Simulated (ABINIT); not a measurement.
# Beyond one shot: TlBr (Pm-3m)

How far does self-consistency move the gap of TlBr (Pm-3m)?

Calculated with ABINIT 10.8.3; PBE and many-body steps on it, plane waves.

## Step 1: The starting structure

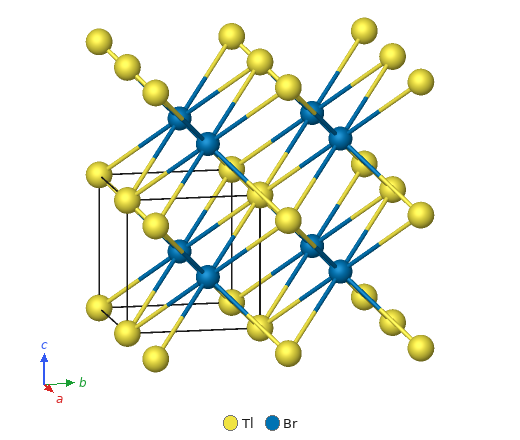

Start, viewed slightly off an axis; thallium yellow, bromine blue. 2×2×2 cells are drawn. Some periodic images of atoms are drawn too.

The cell and positions come from the Crystallography Open Database and are kept as given unless a step says otherwise. Spin-orbit coupling is left out unless a step names it.

## Step 2: Empty states on the mesh, 2×2×2 mesh, 55 bands

This step: ABINIT 10.8.3; DFT, PBE, plane waves, norm-conserving pseudopotentials.

The sums over transitions need many empty states on a uniform mesh; this step solves for them.

run.abi

```
acell 3*1.0 Angstrom
rprim 
  3.980000000000 0.000000000000 0.000000000000
  0.000000000000 3.980000000000 0.000000000000
  0.000000000000 0.000000000000 3.980000000000
ntypat 2
znucl 81 35
natom 2
typat 1 2
xred 
  0.000000000000 0.000000000000 0.000000000000
  0.500000000000 0.500000000000 0.500000000000
pp_dirpath "pseudos"
pseudos "Tl.upf, Br.upf"
ecut 27
ngkpt 2 2 2
nshiftk 1
shiftk 0 0 0
kptopt 1
chksymbreak 0
iscf -2
irdden 1
istwfk *1
nband 55
nbdbuf 4
tolwfr 1e-09
nstep 60
prtvol 0
indata_prefix "in"
outdata_prefix "out"
tmpdata_prefix "tmp"
```

Launch:

```console
> OMP_NUM_THREADS=1 mpirun -n 4 abinit run.abi > log
```

Numbers of over 12 decimals in the logs are rounded to 6 here.

The log of the run:

```text
.Version 10.8.3 of ABINIT. v10.8.2 released Aug 2026.

 Symmetries : space group Pm -3 m (#221); Bravais cP (primitive cubic)
[... echo of the input left out ...]
== DATASET  1 ==================================================================
-   mpi_nproc: 4, omp_nthreads: 1 (-1 if OMP is not activated)

--- !DatasetInfo
iteration_state: {dtset: 1, }
dimensions: {natom: 2, nkpt: 4, mband: 55, nsppol: 1, nspinor: 1, nspden: 1, mpw: 2897, }
cutoff_energies: {ecut:  27.0, pawecutdg:  -1.0, }
[...]
1.15468    1.15468    1.20155    1.20155    1.20155    1.35438    1.37017    1.37017
   1.37017    1.38484    1.38484    1.38484    1.46491    1.46491    1.46491    1.57015
   1.57015    1.57015    1.57638    1.61121    1.61124    1.63351    1.63351
 prteigrs : prtvol=0 or 1, do not print more k-points.

== END DATASET(S) ==============================================================
================================================================================

 -outvars: echo values of variables after computation  --------
            nband          55
             nkpt           4
          spgroup         221
 [... the other variables as echoed above ...]

 Calculation completed.
```

It took 6.2 s on 4 MPI ranks of Arm Neoverse V1, shared host; peak memory 0.25 GiB; 25 s of CPU time.

This step gave:

| Item | Value |
| --- | --- |
| gap | 1.863 eV |
| k of the valence top | 0.5, 0, 0 |
| k of the conduction bottom | 0.5, 0, 0 |
| least direct gap | 1.863 eV |
| k points computed | 4 |
| lowest point of the top converged band, above the valence top | 37.98 eV |

On this mesh the gap is 1.863 eV.

The density comes from a self-consistent run that is not shown.

## Step 3: Screening, 2×2×2 mesh, 51 bands, screening to 106.1 eV

The RPA dielectric matrix is built and inverted for each q.

This step: RPA screening on PBE, plane waves, norm-conserving pseudopotentials.

Edit run.abi of step 2 so:

```diff
@@ -20,10 +20,11 @@
 chksymbreak 0
-iscf -2
-irdden 1
 istwfk *1
-nband 55
-nbdbuf 4
-tolwfr 1e-09
-nstep 60
-prtvol 0
+occopt 1
+irdwfk 1
+optdriver 3
+nband 51
+ecuteps 3.9
+inclvkb 2
+awtr 1
+symchi 1
 indata_prefix "in"
```

The log of the run:

```text
.Version 10.8.3 of ABINIT. v10.8.2 released Aug 2026.

 Symmetries : space group Pm -3 m (#221); Bravais cP (primitive cubic)
[... echo of the input left out ...]
== DATASET  1 ==================================================================
-   mpi_nproc: 4, omp_nthreads: 1 (-1 if OMP is not activated)

--- !DatasetInfo
iteration_state: {dtset: 1, }
dimensions: {natom: 2, nkpt: 4, mband: 51, nsppol: 1, nspinor: 1, nspden: 1, mpw: 2897, }
cutoff_energies: {ecut:  27.0, pawecutdg:  -1.0, }
electrons: {nelect:   2.00000000E+01, charge:   0.00000000E+00, occopt:   1.00000000E+00, tsmear:   1.00000000E-02, }

 SCREENING: Calculation of the susceptibility and dielectric matrices

 Based on a program developped by R.W. Godby, V. Olevano, G. Onida, and L. Reining.
 Incorporated in ABINIT by V. Olevano, G.-M. Rignanese, and M. Torrent.
.Using double precision arithmetic ; gwpc =  8

[... cell and pseudopotentials left out ...]
--------------------------------------------------------------------------------

 ==== K-mesh for the wavefunctions ====
 Number of points in the irreducible wedge :     4
[... list of points left out ...]
 Together with 48 symmetry operations and time-reversal symmetry
 yields     8 points in the full Brillouin Zone.

 ==== Q-mesh for the screening function ====
 Number of points in the irreducible wedge :     4
[... list of points left out ...]
 Together with 48 symmetry operations and time-reversal symmetry
 yields     8 points in the full Brillouin Zone.

 setmesh: FFT mesh size selected  =    25x   25x   25
          total number of points  =        15625

 vcoul_init : cutoff-mode = AUXILIARY_FUNCTION
 q-points for optical limit:   1
     1)      0.000010    0.000020    0.000030

- screening: taking advantage of time-reversal symmetry
- Maximum band index for partially occupied states nbvw = 10
- Remaining bands to be divided among processors   nbcw = 41
- Number of bands treated by each node ~10

 Number of electrons calculated from density =   20.0000; Expected =   20.0000
 average of density, n =  0.047009
 r_s =    1.7189
 omega_plasma =   20.9145 [eV]

 calculating chi0 at frequencies [eV] :
  1    0.000000E+00    0.000000E+00
  2    0.000000E+00    2.091451E+01

--------------------------------------------------------------------------------
  q-point number  1        q = ( 0.000000, 0.000000, 0.000000) [r.l.u.]
--------------------------------------------------------------------------------
[... chi0 elements left out ...]
 For q-point:  0.000010 0.000020 0.000030
  dielectric constant =  15.9701
  dielectric constant without local fields =  18.1575

  Average fulfillment of the sum rule on Im[epsilon] for q-point    1 :     61.37  [%]
[... wings left out ...]
  q-point number  2        q = ( 0.500000, 0.000000, 0.000000) [r.l.u.]
--------------------------------------------------------------------------------
[... chi0 elements left out ...]
  Average fulfillment of the sum rule on Im[epsilon] for q-point    2 :     79.96  [%]

 [... 2 further q-points ...]
```

The job ended after 3.2 s (4 MPI ranks; peak memory 0.38 GiB).

Numbers from this step:

```
ε∞ with local fields, on this mesh, along the program's q direction : 15.97
the same without local fields                                       : 18.16
plasma frequency                                                    : 20.91 eV
plane waves in the screening matrix                                 : 171
```

Local fields lower ε∞ by 12 %. On a Γ-centred mesh this coarse the value itself is usually too large, while a short band sum pulls it down.

## Step 4: G0W0

The self-energy is evaluated for the states that the input lists, and the levels follow from it, in one-shot runs by the linearised quasiparticle equation.

This step: G0W0 on PBE, plane waves, norm-conserving pseudopotentials.

Edit run.abi of step 3 so:

```diff
@@ -23,8 +23,17 @@
 irdwfk 1
-optdriver 3
+optdriver 4
 nband 51
+gwcalctyp 0
+ecutsigx 27
+symsigma 1
+nkptgw 2
+kptgw 
+  0.5000000000 0.0000000000 0.0000000000
+  0.0000000000 0.0000000000 0.0000000000
+bdgw 
+  8 13
+  8 12
 ecuteps 3.9
-inclvkb 2
-awtr 1
-symchi 1
+irdscr 1
+ppmodel 1
 indata_prefix "in"
```

The log of the run:

```text
.Version 10.8.3 of ABINIT. v10.8.2 released Aug 2026.

 Symmetries : space group Pm -3 m (#221); Bravais cP (primitive cubic)
[... echo of the input left out ...]
== DATASET  1 ==================================================================
-   mpi_nproc: 4, omp_nthreads: 1 (-1 if OMP is not activated)

--- !DatasetInfo
iteration_state: {dtset: 1, }
dimensions: {natom: 2, nkpt: 4, mband: 51, nsppol: 1, nspinor: 1, nspden: 1, mpw: 2897, }
cutoff_energies: {ecut:  27.0, pawecutdg:  -1.0, }
electrons: {nelect:   2.00000000E+01, charge:   0.00000000E+00, occopt:   1.00000000E+00, tsmear:   1.00000000E-02, }

 SIGMA: Calculation of the GW corrections

 Based on a program developped by R.W. Godby, V. Olevano, G. Onida, and L. Reining.
 Incorporated in ABINIT by V. Olevano, G.-M. Rignanese, and M. Torrent.
.Using double precision arithmetic ; gwpc =  8

[... cell and pseudopotentials left out ...]
--------------------------------------------------------------------------------

 ==== K-mesh for the wavefunctions ====
 Number of points in the irreducible wedge :     4
[... list of points left out ...]
 Together with 48 symmetry operations and time-reversal symmetry
 yields     8 points in the full Brillouin Zone.

 ==== Q-mesh for screening function ====
 Number of points in the irreducible wedge :     4
[... list of points left out ...]
 Together with 48 symmetry operations and time-reversal symmetry
 yields     8 points in the full Brillouin Zone.

 vcoul_init : cutoff-mode = AUXILIARY_FUNCTION
 q-points for optical limit:   1
     1)      0.000010    0.000020    0.000030
 setmesh: FFT mesh size selected  =    36x   36x   36
          total number of points  =        46656

 Number of electrons calculated from density =   20.0000; Expected =   20.0000
 average of density, n =  0.047009
 r_s =    1.7189
 omega_plasma =   20.9145 [eV]

 === KS Band Gaps ===
  >>>> For spin  1
   Minimum direct gap =   1.8632 [eV], located at k-point      :   0.5000  0.0000  0.0000
   Fundamental gap    =   1.8632 [eV], Top of valence bands at :   0.5000  0.0000  0.0000
                                       Bottom of conduction at :   0.5000  0.0000  0.0000
 SIGMA fundamental parameters:
 PLASMON POLE MODEL  1
 number of plane-waves for SigmaX                 2897
 number of plane-waves for SigmaC and W            171
 number of plane-waves for wavefunctions          2897
 number of bands                                    51
 number of independent spin polarizations            1
 number of spinorial components                      1
 number of k-points in IBZ                           4
 number of q-points in IBZ                           4
 number of symmetry operations                      48
 number of k-points in BZ                            8
 number of q-points in BZ                            8
 number of frequencies for dSigma/dE                 9
 frequency step for dSigma/dE [eV]                0.25
 number of omega for Sigma on real axis              0
 max omega for Sigma on real axis  [eV]           0.00
 zcut for avoiding poles [eV]                     0.10

 EPSILON^-1 parameters (SCR file):
 dimension of the eps^-1 matrix on file            171
 dimension of the eps^-1 matrix used               171
 number of plane-waves for wavefunctions          2897
 number of bands                                    51
 number of q-points in IBZ                           4
 number of frequencies                               2
 number of real frequencies                          1
 number of imag frequencies                          1

 matrix elements of self-energy operator (all in [eV])

 Perturbative Calculation

--- !SelfEnergy_ee
iteration_state: {dtset: 1, }
kpoint     : [   0.500,    0.000,    0.000, ]
spin       : 1
KS_gap     :    1.863
QP_gap     :    2.329
Delta_QP_KS:    0.466
data: !SigmaeeData |
     Band     E0 <VxcDFT>   SigX SigC(E0)      Z dSigC/dE  Sig(E)    E-E0       E
        8   1.391 -13.101 -16.613   3.284   0.781  -0.281 -13.278  -0.177   1.214
        9   1.391 -13.101 -16.613   3.284   0.781  -0.281 -13.278  -0.177   1.214
       10   2.190 -13.375 -15.870   2.208   0.793  -0.262 -13.602  -0.227   1.964
       11   4.053  -8.537  -5.207  -3.036   0.815  -0.227  -8.297   0.239   4.293
       12   7.964  -9.384  -5.600  -3.212   0.812  -0.232  -8.920   0.464   8.427
       13   7.964  -9.384  -5.600  -3.212   0.812  -0.232  -8.920   0.464   8.427

--- !SelfEnergy_ee
iteration_state: {dtset: 1, }
kpoint     : [   0.000,    0.000,    0.000, ]
spin       : 1
KS_gap     :    8.318
QP_gap     :    9.145
Delta_QP_KS:    0.827
data: !SigmaeeData |
     Band     E0 <VxcDFT>   SigX SigC(E0)      Z dSigC/dE  Sig(E)    E-E0       E
        8   0.893 -12.426 -16.077   3.279   0.779  -0.283 -12.717  -0.291   0.602
        9   0.893 -12.426 -16.077   3.279   0.779  -0.283 -12.717  -0.291   0.602
       10   0.893 -12.426 -16.077   3.279   0.779  -0.283 -12.717  -0.291   0.602
       11   9.211  -7.982  -3.334  -3.988   0.812  -0.231  -7.445   0.536   9.747
       12   9.211  -7.982  -3.334  -3.988   0.812  -0.231  -7.445   0.536   9.747

== END DATASET(S) ==============================================================
================================================================================

 -outvars: echo values of variables after computation  --------
           etotal      0.0000000000E+00
            nband          51
             nkpt           4
          spgroup         221
 [... the other variables as echoed above ...]

 Calculation completed.
```

The job ended after 3.6 s (4 MPI ranks; peak memory 0.41 GiB).

Numbers from this step:

| Quantity | Value |
| --- | --- |
| G0W0 gap on the points computed | 2.329 eV |
| starting gap on the mesh | 1.863 eV |
| k of the valence top | 0.5, 0, 0 |
| k of the conduction bottom | 0.5, 0, 0 |
| Z at the valence top | 0.793 |
| Z at the conduction bottom | 0.815 |
| least direct G0W0 gap on the computed points | 2.329 eV |

The gap on the mesh goes from 1.86 eV to 2.33 eV, a correction of +0.47 eV.

## Step 5: evGW0, cycle 1

This step: evGW0 on PBE, plane waves, norm-conserving pseudopotentials.

Edit run.abi of step 4 so:

```diff
@@ -25,12 +25,16 @@
 nband 51
-gwcalctyp 0
+gwcalctyp 10
 ecutsigx 27
 symsigma 1
-nkptgw 2
+nkptgw 4
 kptgw 
+  0.0000000000 0.0000000000 0.0000000000
   0.5000000000 0.0000000000 0.0000000000
-  0.0000000000 0.0000000000 0.0000000000
+  0.5000000000 0.5000000000 0.0000000000
+  0.5000000000 0.5000000000 0.5000000000
 bdgw 
-  8 13
-  8 12
+  1 22
+  1 22
+  1 22
+  1 22
 ecuteps 3.9
```

The log of the run:

```text
.Version 10.8.3 of ABINIT. v10.8.2 released Aug 2026.

 Symmetries : space group Pm -3 m (#221); Bravais cP (primitive cubic)
[... echo of the input left out ...]
== DATASET  1 ==================================================================
-   mpi_nproc: 4, omp_nthreads: 1 (-1 if OMP is not activated)

--- !DatasetInfo
iteration_state: {dtset: 1, }
dimensions: {natom: 2, nkpt: 4, mband: 51, nsppol: 1, nspinor: 1, nspden: 1, mpw: 2897, }
cutoff_energies: {ecut:  27.0, pawecutdg:  -1.0, }
electrons: {nelect:   2.00000000E+01, charge:   0.00000000E+00, occopt:   1.00000000E+00, tsmear:   1.00000000E-02, }

 SIGMA: Calculation of the GW corrections

 Based on a program developped by R.W. Godby, V. Olevano, G. Onida, and L. Reining.
 Incorporated in ABINIT by V. Olevano, G.-M. Rignanese, and M. Torrent.
.Using double precision arithmetic ; gwpc =  8

[... cell and pseudopotentials left out ...]
--------------------------------------------------------------------------------

 ==== K-mesh for the wavefunctions ====
 Number of points in the irreducible wedge :     4
[... list of points left out ...]
 Together with 48 symmetry operations and time-reversal symmetry
 yields     8 points in the full Brillouin Zone.

 ==== Q-mesh for screening function ====
 Number of points in the irreducible wedge :     4
[... list of points left out ...]
 Together with 48 symmetry operations and time-reversal symmetry
 yields     8 points in the full Brillouin Zone.

 vcoul_init : cutoff-mode = AUXILIARY_FUNCTION
 q-points for optical limit:   1
     1)      0.000010    0.000020    0.000030
 setmesh: FFT mesh size selected  =    36x   36x   36
          total number of points  =        46656

 Number of electrons calculated from density =   20.0000; Expected =   20.0000
[...]
kpoint     : [   0.500,    0.500,    0.000, ]
spin       : 1
KS_gap     :    5.589
QP_gap     :    6.265
Delta_QP_KS:    0.676
data: !SigmaeeData |
     Band     E_DFT   <VxcDFT>   E(N-1)  <Hhartree>   SigX  SigC[E(N-1)]    Z     dSigC/dE  Sig[E(N)]  DeltaE  E(N)_pert E(N)_diago
[...]
--- !SelfEnergy_ee
iteration_state: {dtset: 1, }
kpoint     : [   0.500,    0.500,    0.500, ]
spin       : 1
KS_gap     :    4.064
QP_gap     :    4.503
Delta_QP_KS:    0.439
data: !SigmaeeData |
     Band     E_DFT   <VxcDFT>   E(N-1)  <Hhartree>   SigX  SigC[E(N-1)]    Z     dSigC/dE  Sig[E(N)]  DeltaE  E(N)_pert E(N)_diago
[...]
21    19.505   -11.302    19.505    30.807    -5.178    -4.734     0.709    -0.411   -10.317     0.985    20.490    20.894
       22    19.505   -11.302    19.505    30.807    -5.178    -4.734     0.709    -0.411   -10.317     0.985    20.490    20.894

 New Fermi energy :        1.148647E-01 Ha ,    3.125628E+00 eV
 New Exchange energy :    -7.232705E+00 Ha ,   -1.968119E+02 eV

 === QP Band Gaps ===
  >>>> For spin  1
   Minimum direct gap =   2.4425 [eV], located at k-point      :   0.5000  0.0000  0.0000
   Fundamental gap    =   2.4425 [eV], Top of valence bands at :   0.5000  0.0000  0.0000
                                       Bottom of conduction at :   0.5000  0.0000  0.0000

 writing QP data on file : out_QPS

 Convergence of QP corrections
 >>>>> For spin  1 <<<<<
.  kptgw no:  1; Maximum DeltaE = (   1.925  -0.008) for band index:  4
.  kptgw no:  2; Maximum DeltaE = (   1.931  -0.000) for band index:  6
.  kptgw no:  3; Maximum DeltaE = (   1.971   0.000) for band index:  6
.  kptgw no:  4; Maximum DeltaE = (   1.977  -0.000) for band index:  5

== END DATASET(S) ==============================================================
================================================================================

 -outvars: echo values of variables after computation  --------
           etotal      0.0000000000E+00
            nband          51
             nkpt           4
          spgroup         221
 [... the other variables as echoed above ...]

 Calculation completed.
```

It took 12 s on 4 MPI ranks; peak memory 0.7 GiB.

Numbers from this step:

| Item | Value |
| --- | --- |
| quasiparticle gap on the mesh | 2.443 eV |
| gap of the density functional on the mesh | 1.863 eV |
| k of the valence top | 0.5, 0, 0 |
| k of the conduction bottom | 0.5, 0, 0 |
| Z at the valence top | 0.793 |
| Z at the conduction bottom | 0.815 |
| least direct quasiparticle gap on the computed points | 2.443 eV |

Against G0W0 in ABINIT (2×2×2 mesh, 51 bands, screening to 106.1 eV, Godby-Needs plasmon pole), the gap moves by +0.114 eV. This first cycle still uses the starting levels; it takes the full correction, at all points of the mesh, and its linearised value is 2.329 eV.

## Step 6: evGW0, cycle 2

The corrected levels of the last cycle go back in.

Edit run.abi of step 5 so:

```diff
@@ -42,2 +42,3 @@
 ppmodel 1
+irdqps 1
 indata_prefix "in"
```

The log of the run:

```text
.Version 10.8.3 of ABINIT. v10.8.2 released Aug 2026.

 Symmetries : space group Pm -3 m (#221); Bravais cP (primitive cubic)
[... echo of the input left out ...]
== DATASET  1 ==================================================================
-   mpi_nproc: 4, omp_nthreads: 1 (-1 if OMP is not activated)

--- !DatasetInfo
iteration_state: {dtset: 1, }
dimensions: {natom: 2, nkpt: 4, mband: 51, nsppol: 1, nspinor: 1, nspden: 1, mpw: 2897, }
cutoff_energies: {ecut:  27.0, pawecutdg:  -1.0, }
[...]
.  kptgw no:  2; Maximum DeltaE = (   0.300   0.024) for band index: 21
.  kptgw no:  3; Maximum DeltaE = (  -0.504  -0.004) for band index:  1
.  kptgw no:  4; Maximum DeltaE = (  -0.168  -0.015) for band index: 18

== END DATASET(S) ==============================================================
================================================================================

 -outvars: echo values of variables after computation  --------
           etotal      0.0000000000E+00
            nband          51
             nkpt           4
          spgroup         221
 [... the other variables as echoed above ...]

 Calculation completed.
```

The job ended after 12 s (4 MPI ranks; peak memory 0.7 GiB).

Numbers from this step:

```
quasiparticle gap on the mesh                         : 2.405 eV
gap of the density functional on the mesh             : 1.863 eV
k of the valence top                                  : 0.5, 0, 0
k of the conduction bottom                            : 0.5, 0, 0
least direct quasiparticle gap on the computed points : 2.405 eV
```

Against the cycle before, the gap moves by −0.038 eV.

(Continued in part 2 of 3.)

[Paths, hosts, dates, memory and timing lines, banners, echoed tables and standing remarks are left out of the program output.]

[Logs are printed without paths, hosts, clocks, repeated set-up lines and the standing remarks that a program may print on its own settings, such as how far it seeks lower states.]

[Runs of the session that timed out or met a known fault of the program may be left out.]

[Hosts, paths, dates, database ids (printed as entryN), source tags and the programs' standing remarks are cut or masked in the printed files.]

[G0W0 gaps are taken among the corrected bands and points alone; a level outside them can change the order at an edge.]

[Where the unnamed code stands beside ABINIT at settings called matched, ABINIT's density can come from a denser mesh and the files from another edition; pairs whose starting gaps differed by over 0.03 eV were left out, so agreement reads better than it is.]
